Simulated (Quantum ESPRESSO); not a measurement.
# Neighbours in Cs₂Se, shell by shell

Cs₂Se, cubic, space group Fm3̄m (No. 225); a = 8.122 Å. This is the relaxed structure, by LDA in Quantum ESPRESSO.

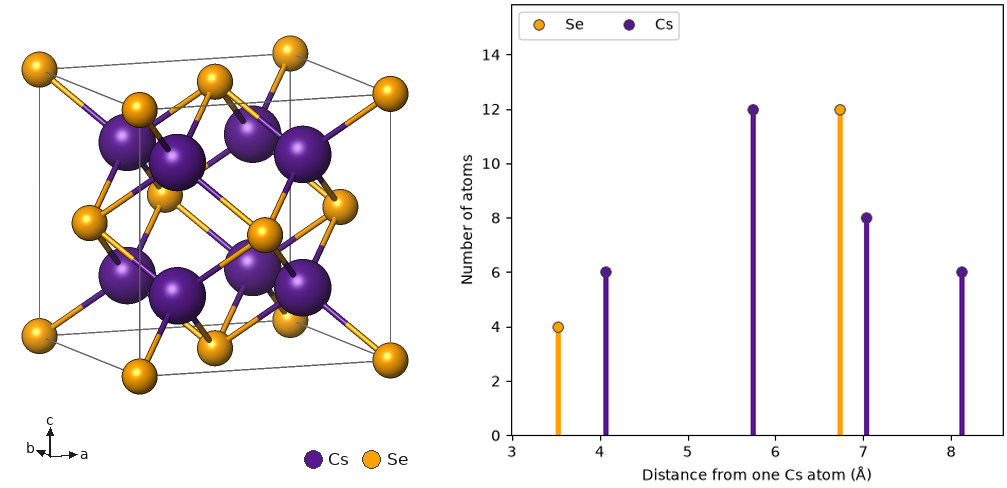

Counting outward from one Cs, the atoms come in shells: 4 Se at 3.52 Å, 6 Cs at 4.06 Å, 12 Cs at 5.74 Å and 12 Se at 6.73 Å. A pair distribution function has its peaks at these distances, each broadened by the atoms' motion. The nearest other Cs atoms lie 4.06 Å away, 1.15 times as far as the first shell.

| distance (Å) | element | atoms |
| --- | --- | --- |
| 3.517 | Se | 4 |
| 4.061 | Cs | 6 |
| 5.743 | Cs | 12 |
| 6.734 | Se | 12 |
| 7.034 | Cs | 8 |
| 8.122 | Cs | 6 |

The run says nothing on whether this crystal structure is the stable one.

Run time: 14 min on 4 MPI ranks of Arm Neoverse V2, shared host (Quantum ESPRESSO's pw.x, cell relaxation, LDA, Cs2Se, 3 atoms, k-mesh 6×6×6, cutoff 86 Ry).

[This study's Quantum ESPRESSO runs used version 7.5.]
